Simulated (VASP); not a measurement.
# YAlNi with SCAN: from relaxation to properties, part 3 of 6

Aim: relax YAlNi with SCAN, compute its properties on that cell and hold them against experiment. The start is a computed cell from the Materials Project.

VASP 6.6.1; SCAN, spin-polarised from a ferromagnetic start; plane waves and PAW (Y_sv, Al, Ni).

Still holding for the runs below: The k-mesh is coarse for a metal.

So far. Step 2 (Full relaxation (SCAN)): It ends with a largest force of 0.009 eV/Å and a pressure of -0.01 GPa. Step 3 (Density, ELF and potential (SCAN)): In this run the pressure is -0.02 GPa, small enough to go on.

### Step 4. Band structure (SCAN)

The mesh alone shows little of the dispersion and can miss band extrema, so KPOINTS_OPT adds a path through the symmetry points after the self-consistent cycle.

INCAR reads:

```
SYSTEM = YAlNi
PREC = Accurate
ENCUT = 400
EDIFF = 1E-06
NELM = 100
ISMEAR = 1
SIGMA = 0.2
LREAL = .FALSE.
ALGO = Normal
METAGGA = SCAN
LASPH = .TRUE.
NBANDS = 64
ISPIN = 2
MAGMOM = 0 0 0 0 0 0 1 1 1
LMAXMIX = 4
LORBIT = 11
LWAVE = .FALSE.
LCHARG = .FALSE.
KPAR = 8
```

POSCAR reads:

```
YAlNi
1.0
    6.9514877421      0.0000000000      0.0000000000
   -3.4757438711      6.0201649788      0.0000000000
    0.0000000000      0.0000000000      3.8350348198
Y Al Ni
3 3 3
Direct
    0.0000000000      0.5827912795      0.0000000000
    0.5827912795      0.0000000000      0.0000000000
    0.4172087205      0.4172087205      0.0000000000
    0.2339160133      0.0000000000      0.5000000000
    0.7660839867      0.7660839867      0.5000000000
    0.0000000000      0.2339160133      0.5000000000
    0.6666666700      0.3333333300      0.5000000000
    0.0000000000      0.0000000000      0.0000000000
    0.3333333300      0.6666666700      0.5000000000
```

KPOINTS reads:

```
Automatic mesh
0
Gamma
4 4 6
0 0 0
```

KPOINTS_OPT reads:

```
Line mode
12
Line-mode
Reciprocal
  0.00000000   0.00000000   0.00000000 GAMMA
  0.50000000   0.00000000   0.00000000 M

  0.50000000   0.00000000   0.00000000 M
  0.33333333   0.33333333   0.00000000 K

  0.33333333   0.33333333   0.00000000 K
  0.00000000   0.00000000   0.00000000 GAMMA

  0.00000000   0.00000000   0.00000000 GAMMA
  0.00000000   0.00000000   0.50000000 A

  0.00000000   0.00000000   0.50000000 A
  0.50000000   0.00000000   0.50000000 L

  0.50000000   0.00000000   0.50000000 L
  0.33333333   0.33333333   0.50000000 H

  0.33333333   0.33333333   0.50000000 H
  0.00000000   0.00000000   0.50000000 A

  0.50000000   0.00000000   0.50000000 L
  0.50000000   0.00000000   0.00000000 M

  0.33333333   0.33333333   0.00000000 K
  0.33333333   0.33333333   0.50000000 H
```

PAW data sets: Y_sv, Al and Ni (PBE family, release 64).

On the command line:

```console
$ mpirun -np 8 vasp_std
```

Log:

```text
[banner, memory and clock lines left out]
running    8 mpi-ranks, on    1 nodes
 distrk:  each k-point on    1 cores,    8 groups
 distr:  one band on    1 cores,    1 groups

 POSCAR found type information on POSCAR Y AlNi
 POSCAR found :  3 types and       9 ions
 [... a notice as in an earlier step ...]

 [... a notice as in an earlier step ...]

 LDA part: xc-table for (None), standard interpolation
 POSCAR, INCAR and KPOINTS ok, starting setup
 FFT: planning ... GRIDC
 FFT: planning ... GRID_SOFT
 FFT: planning ... GRID
 WAVECAR not read
 entering main loop
       N       E                     dE             d eps       ncg     rms          rms(c)
DAV:   1     0.355131062182E+03    0.35513E+03   -0.24931E+04  4096   0.983E+02
DAV:   2    -0.125756456167E+03   -0.48089E+03   -0.44766E+03  4176   0.287E+02
DAV:   3    -0.173994690529E+03   -0.48238E+02   -0.45223E+02  5504   0.861E+01
DAV:   4    -0.180070262143E+03   -0.60756E+01   -0.57861E+01  7096   0.215E+01
DAV:   5    -0.180223362746E+03   -0.15310E+00   -0.15296E+00  5288   0.362E+00    0.722E+01
DAV:   6    -0.184940372655E+03   -0.47170E+01   -0.11771E+02  5616   0.108E+02    0.498E+01
DAV:   7    -0.161174386575E+03    0.23766E+02   -0.68582E+01  5456   0.702E+01    0.328E+01
DAV:   8    -0.163771018622E+03   -0.25966E+01   -0.92774E+00  6088   0.317E+01    0.291E+01
DAV:   9    -0.161680050220E+03    0.20910E+01   -0.92533E+00  5440   0.339E+01    0.171E+01
DAV:  10    -0.161289659611E+03    0.39039E+00   -0.79961E+00  5272   0.194E+01    0.946E+00
DAV:  11    -0.161086656939E+03    0.20300E+00   -0.58937E-01  5024   0.539E+00    0.733E+00
DAV:  12    -0.160955329601E+03    0.13133E+00   -0.11180E-01  5696   0.266E+00    0.428E+00
DAV:  13    -0.160880271837E+03    0.75058E-01   -0.68634E-02  5800   0.229E+00    0.194E+00
DAV:  14    -0.160866627194E+03    0.13645E-01   -0.43897E-02  6032   0.160E+00    0.448E-01
DAV:  15    -0.160869467203E+03   -0.28400E-02   -0.12676E-02  4536   0.549E-01    0.557E-01
DAV:  16    -0.160869487987E+03   -0.20784E-04   -0.37182E-03  5416   0.436E-01    0.276E-01
DAV:  17    -0.160869557681E+03   -0.69694E-04   -0.13243E-03  5104   0.243E-01    0.741E-02
DAV:  18    -0.160869647881E+03   -0.90200E-04   -0.34294E-04  4768   0.985E-02    0.894E-02
DAV:  19    -0.160869716429E+03   -0.68547E-04   -0.13760E-04  4952   0.695E-02    0.366E-02
DAV:  20    -0.160869720249E+03   -0.38206E-05   -0.27469E-05  4800   0.260E-02    0.286E-02
DAV:  21    -0.160869701952E+03    0.18297E-04   -0.13053E-05  5368   0.251E-02    0.137E-02
DAV:  22    -0.160869702927E+03   -0.97482E-06   -0.45143E-06  4264   0.127E-02
   1 F= -.16086970E+03 E0= -.16086398E+03  d E =-.171635E-01  mag=     0.0048
 Start KPOINTS_OPT (optional k-point list driver)
k-point batch [1-16\108]
       N       E                     dE             ncg
DAV:   1     0.290696437687E+04   -0.55327E+04     4096
DAV:   2    -0.485069017080E+04   -0.77577E+04     4168
DAV:   3    -0.563963622522E+04   -0.78895E+03     5416
DAV:   4    -0.571241687608E+04   -0.72781E+02     6480
DAV:   5    -0.571475081635E+04   -0.23339E+01     5496
DAV:   6    -0.571479051119E+04   -0.39695E-01     5824
DAV:   7    -0.571479136935E+04   -0.85816E-03     5616
DAV:   8    -0.571479138922E+04   -0.19867E-04     5608
DAV:   9    -0.571479138966E+04   -0.44571E-06     3480
[...]
k-point batch [97-108\108]
       N       E                     dE             ncg
DAV:   1     0.565205305035E+04   -0.15179E+05     3072
DAV:   2    -0.130130488804E+03   -0.57822E+04     3096
DAV:   3    -0.710403768228E+03   -0.58027E+03     3944
DAV:   4    -0.768980410197E+03   -0.58577E+02     4984
DAV:   5    -0.770502773374E+03   -0.15224E+01     3960
DAV:   6    -0.770530410153E+03   -0.27637E-01     4512
DAV:   7    -0.770530887979E+03   -0.47783E-03     3976
DAV:   8    -0.770530902028E+03   -0.14049E-04     4320
DAV:   9    -0.770530902257E+03   -0.22895E-06     2632
```

Wall time 6.1 min (8 MPI ranks of AMD EPYC 9R45, shared host); peak memory 4.3 GiB.

OUTCAR, selected parts (step 4):

```text
The static configuration has the point symmetry D_3h.

 Found     16 irreducible k-points:

   k-points           NKPTS =     16   k-points in BZ     NKDIM =     16   number of bands    NBANDS=     64

   NELECT =      72.0000    total number of electrons

 E-fermi :   6.1104

 spin component 1
 k-point     1 :       0.0000    0.0000    0.0000
  band No.  band energies     occupation
    ...
     30       4.3192      1.00000
     31       4.6472      1.00000
     32       4.6473      1.00000
     33       4.7070      1.00000
     34       4.7071      1.00000
     35       7.0194     -0.00000
     36       7.0207     -0.00000
     37       7.2805     -0.00000
     38       7.2805     -0.00000
     39       7.3137     -0.00000
    ...

 k-point     2 :       0.2500    0.0000    0.0000
  band No.  band energies     occupation
    ...
     30       4.3681      1.00000
     31       4.4268      1.00000
     32       4.5077      1.00000
     33       5.1731      1.00000
     34       5.3758      1.00000
     35       6.4088     -0.02801
     36       6.6783     -0.00022
     37       7.0052     -0.00000
     38       7.1099     -0.00000
     39       7.3814     -0.00000
    ...

 k-point     3 :       0.5000    0.0000    0.0000
  band No.  band energies     occupation
    ...
     30       4.2868      1.00000
     31       4.3698      1.00000
     32       4.7097      1.00000
     33       5.3829      1.00000
     34       6.0642      0.68977
     35       6.2144      0.11914
     36       6.4555     -0.01743
     37       6.4598     -0.01655
     38       7.1595     -0.00000
     39       7.3089     -0.00000
    ...

 k-point     4 :       0.2500    0.2500    0.0000
  band No.  band energies     occupation
    ...
     30       4.2610      1.00000
     31       4.2927      1.00000
     32       4.6843      1.00000
     33       5.1227      1.00000
     34       6.0667      0.68008
     35       6.2218      0.10028
     36       6.4689     -0.01473
     37       6.7561     -0.00002
     38       7.3119     -0.00000
     39       7.3484     -0.00000
    ...

  Total        0.1244675      0.1244675      0.0733576     -0.0000000     -0.0000000     -0.0000000
  in kB        1.2425425      1.2425425      0.7323185     -0.0000000     -0.0000000     -0.0000000
  external PRESSURE =       1.0724678 kB  Pullay stress =       0.0000000 kB

 POSITION                                       TOTAL-FORCE (eV/Angst)
 -----------------------------------------------------------------------------------
     -2.02563      3.50850      0.00000        -0.004857      0.008413      0.000000
      4.05127      0.00000      0.00000         0.009715     -0.000000      0.000000
      1.45011      2.51167      0.00000        -0.004857     -0.008413      0.000000
      1.62606      0.00000      1.91752        -0.007629     -0.000000      0.000000
      2.66271      4.61195      1.91752         0.003814      0.006606      0.000000
     -0.81303      1.40821      1.91752         0.003814     -0.006606     -0.000000
      3.47574      2.00672      1.91752         0.000000     -0.000000      0.000000
      0.00000      0.00000      0.00000         0.000000     -0.000000      0.000000
     -0.00000      4.01344      1.91752         0.000000     -0.000000      0.000000
 -----------------------------------------------------------------------------------
    total drift:                               -0.000103     -0.000178      0.000006

  FREE ENERGIE OF THE ION-ELECTRON SYSTEM (eV)
  ---------------------------------------------------
  free  energy   TOTEN  =      -160.8697029273 eV

  energy  without entropy=     -160.8525394603  energy(sigma->0) =     -160.86398177

 total charge
# of ion       s       p       d       f       tot
--------------------------------------------------
    1        2.228   6.410   1.007   0.041   9.686
    2        2.228   6.410   1.007   0.041   9.686
    3        2.228   6.410   1.007   0.041   9.686
    4        0.432   0.399   0.000   0.000   0.831
    5        0.432   0.399   0.000   0.000   0.831
    6        0.432   0.399   0.000   0.000   0.831
    7        0.595   0.377   8.388   0.000   9.360
    8        0.567   0.517   8.402   0.000   9.486
    9        0.595   0.377   8.388   0.000   9.360
--------------------------------------------------
tot          9.736  21.698  28.200   0.124  59.758

 magnetization (x)
# of ion       s       p       d       f       tot
--------------------------------------------------
    1        0.000   0.000   0.000   0.000   0.000
    2        0.000   0.000   0.000   0.000   0.000
    3        0.000   0.000   0.000   0.000   0.000
    4        0.000   0.000   0.000   0.000   0.000
    5        0.000   0.000   0.000   0.000   0.000
    6        0.000   0.000   0.000   0.000   0.000
    7       -0.000   0.000  -0.000   0.000   0.000
    8        0.000  -0.000   0.001   0.000   0.001
    9       -0.000   0.000  -0.000   0.000   0.000
--------------------------------------------------
tot          0.000   0.001   0.002   0.000   0.003

[... 7 parts as in an earlier step ...]

[... 9 further parts left out ...]
```

This step gave:

| Quantity | Value |
| --- | --- |
| electronic steps | 22 |
| bands | 64 |
| Fermi energy | 6.110 eV |
| pressure | 0.1072 GPa |

Both spin channels agree. The electronic bands at the labelled points (eV, zero at the Fermi level; # counts the bands kept):

| point | #21 | #22 | #23 | #24 | #25 | #26 | #27 | #28 |
| --- | --- | --- | --- | --- | --- | --- | --- | --- |
| Γ | -1.40 | -1.40 | 0.91 | 0.91 | 1.17 | 1.17 | 1.20 | 2.15 |
| M | -0.73 | -0.05 | 0.10 | 0.35 | 0.35 | 1.05 | 1.20 | 1.44 |
| K | -1.36 | 0.32 | 0.32 | 0.32 | 0.38 | 1.26 | 1.26 | 1.32 |
| Γ | -1.40 | -1.40 | 0.91 | 0.91 | 1.17 | 1.17 | 1.20 | 2.15 |
| A | -1.44 | -1.44 | -0.51 | -0.51 | -0.29 | -0.29 | 0.77 | 1.85 |
| L | -1.16 | -0.97 | -0.75 | -0.73 | -0.52 | -0.36 | 0.04 | 1.72 |
| H | -1.48 | -0.92 | -0.92 | -0.80 | -0.38 | -0.38 | 0.42 | 1.57 |
| A | -1.44 | -1.44 | -0.51 | -0.51 | -0.29 | -0.29 | 0.77 | 1.85 |
| jump to L | -1.16 | -0.97 | -0.75 | -0.73 | -0.52 | -0.36 | 0.04 | 1.72 |
| M | -0.73 | -0.05 | 0.10 | 0.35 | 0.35 | 1.05 | 1.20 | 1.44 |
| jump to K | -1.36 | 0.32 | 0.32 | 0.32 | 0.38 | 1.26 | 1.26 | 1.32 |
| H | -1.48 | -0.92 | -0.92 | -0.80 | -0.38 | -0.38 | 0.42 | 1.57 |

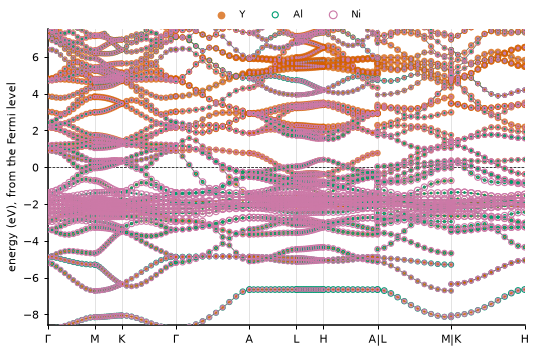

Electronic bands along the path; dots are coloured as in the legend, and their area grows with the weight.

There is no gap at this level.

Of the bands kept, 6 cross the Fermi level on this path.

(Part 3 of 6 ends here.)

[Lines on the potential files, build, host, timing and source positions are cut from VASP's logs without a mark.]

[Logs are printed without paths, hosts, clocks, repeated set-up lines and the standing remarks that a program may print on its own settings, such as how far it seeks lower states.]

[Hosts, paths, dates, database ids (printed as entryN), source tags and the programs' standing remarks are cut or masked in the printed files.]

[A measured line is paired with the nearest computed mode of its activity, which favours agreement.]

[In band tables of VASP the shares of atoms and orbitals are scaled to a sum of 1 inside the atoms' spheres.]
